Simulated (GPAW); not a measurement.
# Collinear magnetic orders of CrB2 with GPAW, part 2 of 2

Wanted: the moments of CrB2 and the energy of each order that was tried.

GPAW 26.7.0; PBE; plane waves with GPAW's PAW setups, scalar-relativistic.

So far, largest spin moment in the augmentation sphere (μB): step 2 (order 1, typed as ferro +) 1.34; step 3 (run 2 (antiferro q=(0,1/2,0) +-)) 1.37.

## 4. Start 3: antiferro q=(0,0,1/2) +-

Reversing part of the moments tests the sign of the couplings between them.

The cell is doubled to 6 atoms to hold this order. Its mesh is chosen so that both cells sample the same points.

Input file order3.py:

```python
import json
import numpy as np
from ase import Atoms
from ase.parallel import paropen, parprint
from gpaw import GPAW

atoms = Atoms(['Cr', 'Cr', 'B', 'B', 'B', 'B'],
    cell=[[2.97, 0.0, 0.0],
         [-1.485, 2.57209545, 0.0],
         [0.0, 0.0, 6.14]],
    scaled_positions=[[0.0, 0.0, 0.0],
         [0.0, 0.0, 0.5],
         [0.33333333, 0.66666667, 0.25],
         [0.33333333, 0.66666667, 0.75],
         [0.66666667, 0.33333333, 0.25],
         [0.66666667, 0.33333333, 0.75]],
    pbc=True,
    magmoms=[2.5, -2.5, 0.0, 0.0, 0.0, 0.0])
atoms.calc = GPAW(mode={'name': 'pw', 'ecut': 700},
    xc='PBE',
    kpts={'size': (12, 12, 6), 'gamma': True},
    occupations={'name': 'fermi-dirac', 'width': 0.05},
    convergence={'density': 1e-05, 'energy': 1e-05},
    maxiter=200,
    symmetry={'tolerance': 1e-4},
    txt='order3.txt')
e = atoms.get_potential_energy(force_consistent=True)
res = {'free_energy': e, 'energy_sigma0': atoms.get_potential_energy(), 'fermi_energy': atoms.calc.get_fermi_level()}
res['moments'] = atoms.get_magnetic_moments().tolist()
res['total'] = atoms.get_magnetic_moment()
parprint('site moments (muB):', np.round(res['moments'], 3))
parprint(f"total moment: {res['total']:.3f} muB")
parprint(f'free energy: {e:.6f} eV')
atoms.calc.write('order3.gpw')
with paropen('results.json', 'w') as f:
    json.dump(res, f)
```

Command:

```console
$ OMP_NUM_THREADS=1 mpirun -n 4 gpaw python order3.py > order3.log
```

Numbers of over 12 decimals in the logs are rounded to 6 here.

What it wrote:

```text
site moments (muB): [ 1.515 -1.515 -0.    -0.    -0.    -0.   ]
total moment: 0.000 muB
free energy: -47.637383 eV

--- order3.txt ---
Input parameters:
  mode=PW(ecut=700),
  convergence={'density': 1e-05, 'energy': 1e-05},
  kpts=MonkhorstPack(size=(12, 12, 6), gamma=True),
  maxiter=200,
  occupations=Occupations(name='fermi-dirac', width=0.05),
  symmetry=Symmetry(tolerance=0.0001),
  xc=XC(name='PBE')

[...]
|          7 |        10.146 |     1.000 |        10.146 |     1.000 |
|          8 |        10.146 |     1.000 |        10.146 |     1.000 |
[...]
|         15 |        12.272 |     0.001 |        12.272 |     0.001 |
|         16 |        14.516 |     0.000 |        14.516 |     0.000 |
|         17 |        14.516 |     0.000 |        14.516 |     0.000 |
|         18 |        17.310 |     0.000 |        17.310 |     0.000 |

No gap
No difference between direct/indirect transitions

[key lines of the parts left out:]
Free energy:     -47.637383
Converged in 17 steps
dipole moment: (-7.256114, -12.567959, -15.000822)  # |e|*Ang
Fermi level: 11.914
```

Spin moment in the augmentation sphere by atom:

```tsv
atom	spin moment in the augmentation sphere (μB)
Cr1	1.52
Cr2	-1.51
B3	0.00
B4	0.00
B5	0.00
B6	0.00
```

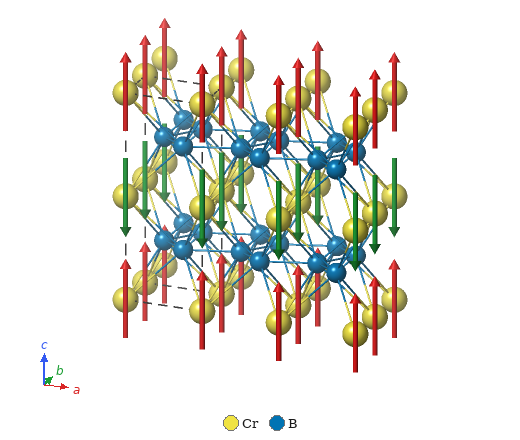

Spin moment in the augmentation sphere as arrows, the longest 1.52 μB. Up and down stand for the sign. Arrows give size and sign along the axis of quantisation, drawn up and down the page. The two directions have two colours. 3×2×1 cells are drawn. Some periodic images of atoms are drawn too.

Numbers from this step:

* magnetization: 0 μB
* final state: antiferromagnetic

It lies 25.2 meV a seeded atom over the first start, and its largest moment is 1.52 μB against 1.34 μB.

## 5. Order 4, typed as antiferro q=(0,1/2,1/2) +-

Reversing part of the moments tests the sign of the couplings between them.

The cell is doubled to 6 atoms to hold this order. Its mesh is chosen so that both cells sample the same points.

Input file order4.py:

```python
import json
import numpy as np
from ase import Atoms
from ase.parallel import paropen, parprint
from gpaw import GPAW

atoms = Atoms(['Cr', 'Cr', 'B', 'B', 'B', 'B'],
    cell=[[2.97, 0.0, 0.0],
         [-2.97, 5.1441909, 0.0],
         [-1.485, 2.57209545, 3.07]],
    scaled_positions=[[0.0, 0.0, 0.0],
         [0.0, 0.5, 0.0],
         [0.33333333, 0.08333333, 0.5],
         [0.33333333, 0.58333333, 0.5],
         [0.66666667, 0.91666667, 0.5],
         [0.66666667, 0.41666667, 0.5]],
    pbc=True,
    magmoms=[2.5, -2.5, 0.0, 0.0, 0.0, 0.0])
atoms.calc = GPAW(mode={'name': 'pw', 'ecut': 700},
    xc='PBE',
    kpts={'size': (12, 6, 12), 'gamma': True},
    occupations={'name': 'fermi-dirac', 'width': 0.05},
    convergence={'density': 1e-05, 'energy': 1e-05},
    maxiter=200,
    symmetry={'tolerance': 1e-4},
    txt='order4.txt')
e = atoms.get_potential_energy(force_consistent=True)
res = {'free_energy': e, 'energy_sigma0': atoms.get_potential_energy(), 'fermi_energy': atoms.calc.get_fermi_level()}
res['moments'] = atoms.get_magnetic_moments().tolist()
res['total'] = atoms.get_magnetic_moment()
parprint('site moments (muB):', np.round(res['moments'], 3))
parprint(f"total moment: {res['total']:.3f} muB")
parprint(f'free energy: {e:.6f} eV')
atoms.calc.write('order4.gpw')
with paropen('results.json', 'w') as f:
    json.dump(res, f)
```

Command:

```console
$ OMP_NUM_THREADS=1 mpirun -n 4 gpaw python order4.py > order4.log
```

What it wrote:

```text
UserWarning: Initial realspace grid (20,40,27) inconsistent with symmetries.
UserWarning: Initial realspace grid (20,40,27) inconsistent with symmetries.
UserWarning: Initial realspace grid (20,40,27) inconsistent with symmetries.
UserWarning: Using symmetrized grid: (20,40,40).

UserWarning: Using symmetrized grid: (20,40,40).

UserWarning: Using symmetrized grid: (20,40,40).

[...]
|          6 |         8.383 |     1.000 |         8.383 |     1.000 |
|          7 |         8.469 |     1.000 |         8.469 |     1.000 |
[...]
|         15 |        14.572 |     0.000 |        14.572 |     0.000 |
|         16 |        14.582 |     0.000 |        14.582 |     0.000 |
|         17 |        14.964 |     0.000 |        14.964 |     0.000 |
|         18 |        15.866 |     0.000 |        15.866 |     0.000 |

No gap
No difference between direct/indirect transitions


[key lines of the parts left out:]
Free energy:     -47.675979
Converged in 16 steps
dipole moment: (14.514335, -25.139510, -15.003016)  # |e|*Ang
Fermi level: 12.074
```

Read from the output:

```yaml
magnetization: 0 μB
final_state: antiferromagnetic
largest_moment: 1.502 μB
```

It lies 5.92 meV a seeded atom over the first start, and its largest moment is 1.50 μB against 1.34 μB.

## 6. Order 5, typed as no spin polarisation

A run without seeds gives the energy of the state without moments.

Input file nospin.py:

```python
import json
import numpy as np
from ase import Atoms
from ase.parallel import paropen, parprint
from gpaw import GPAW

atoms = Atoms(['Cr', 'B', 'B'],
    cell=[[2.97, 0.0, 0.0],
         [-1.485, 2.57209545, 0.0],
         [0.0, 0.0, 3.07]],
    scaled_positions=[[0.0, 0.0, 0.0],
         [0.33333333, 0.66666667, 0.5],
         [0.66666667, 0.33333333, 0.5]],
    pbc=True)
atoms.calc = GPAW(mode={'name': 'pw', 'ecut': 700},
    xc='PBE',
    kpts={'size': (12, 12, 12), 'gamma': True},
    occupations={'name': 'fermi-dirac', 'width': 0.05},
    convergence={'density': 1e-05, 'energy': 1e-05},
    maxiter=200,
    symmetry={'tolerance': 1e-4},
    txt='nospin.txt')
e = atoms.get_potential_energy(force_consistent=True)
res = {'free_energy': e, 'energy_sigma0': atoms.get_potential_energy(), 'fermi_energy': atoms.calc.get_fermi_level()}
parprint(f'free energy: {e:.6f} eV')
atoms.calc.write('nospin.gpw')
with paropen('results.json', 'w') as f:
    json.dump(res, f)
```

Command:

```console
$ OMP_NUM_THREADS=1 mpirun -n 4 gpaw python nospin.py > nospin.log
```

What it wrote:

```text
free energy: -23.753465 eV

--- nospin.txt ---
Input parameters:
  mode=PW(ecut=700),
  convergence={'density': 1e-05, 'energy': 1e-05},
  kpts=MonkhorstPack(size=(12, 12, 12), gamma=True),
  maxiter=200,
  occupations=Occupations(name='fermi-dirac', width=0.05),
  symmetry=Symmetry(tolerance=0.0001),
  xc=XC(name='PBE')

Diagonalizing LCAO Hamiltonian
Converting LCAO to pw mode

        B
           B

       Cr

[...]
|------------|---------------|-----------|
|          0 |        -2.700 |     2.000 |
|          1 |         8.377 |     2.000 |
|          2 |         8.377 |     2.000 |
|          3 |         8.803 |     2.000 |
|          4 |         9.252 |     2.000 |
[...]
|          8 |        14.288 |     0.000 |
|          9 |        17.294 |     0.000 |
|         10 |        17.294 |     0.000 |
|         11 |        19.320 |     0.000 |

No gap
No difference between direct/indirect transitions

[key lines of the parts left out:]
Free energy:     -23.753465
Converged in 13 steps
dipole moment: (-3.640356, -6.305281, -7.525853)  # |e|*Ang
Fermi level: 12.106
```

Read from the output:

| Item | Value |
| --- | --- |
| final state | non-magnetic (no spin polarisation) |

It lies 90.4 meV a seeded atom over the first start.

## 7. Energies of the orders

These are free energies at a smearing of 0.05 eV, so its entropy term is in the differences. They are divided by the number of seeded atoms, so that cells of unlike size compare. Wavevectors q in the names are fractions of the reciprocal vectors of the first run's cell.

Orders:

```tsv
start	final state	typed order kept	energy over the lowest (meV a seeded atom)	largest site moment (μB)	net moment (μB a primitive cell)	mesh matched
ferro +	ferromagnetic	yes	43.01	1.344	1.362	yes
antiferro q=(0,1/2,0) +-	antiferromagnetic	yes	0	1.369	0	yes
antiferro q=(0,0,1/2) +-	antiferromagnetic	yes	68.23	1.515	0	yes
antiferro q=(0,1/2,1/2) +-	antiferromagnetic	yes	48.93	1.502	0	yes
no spin polarisation	non-magnetic	-	133.5	0	0	yes
```

## 8. Summary of results

```yaml
lowest_state_found: antiferromagnetic (typed antiferro q=(0,1/2,0) +-)
largest_site_moment: 1.37 μB
next_state: ferromagnetic, 43.0 meV a seeded atom higher
energy_gained_by_spin_polarisation: 133 meV a seeded atom
```

What this shows: The lowest state found is antiferromagnetic, reached from the start antiferro q=(0,1/2,0) +-, with moments up to 1.37 μB. The next state costs 43 meV a seeded atom. This is the lowest of 5 finished starts, no proof of the ground state.

[Logs and program files are shortened in this print: banners, set-up blocks, solver, clock and traceback lines can be left out without a mark of their own.]

[Logs are printed without paths, hosts, clocks, repeated set-up lines and the standing remarks that a program may print on its own settings, such as how far it seeks lower states.]

[Hosts, paths, dates, database ids (printed as entryN), source tags and the programs' standing remarks are cut or masked in the printed files.]

[Where a cell is said to come from a database of computed structures, the database is the Materials Project.]
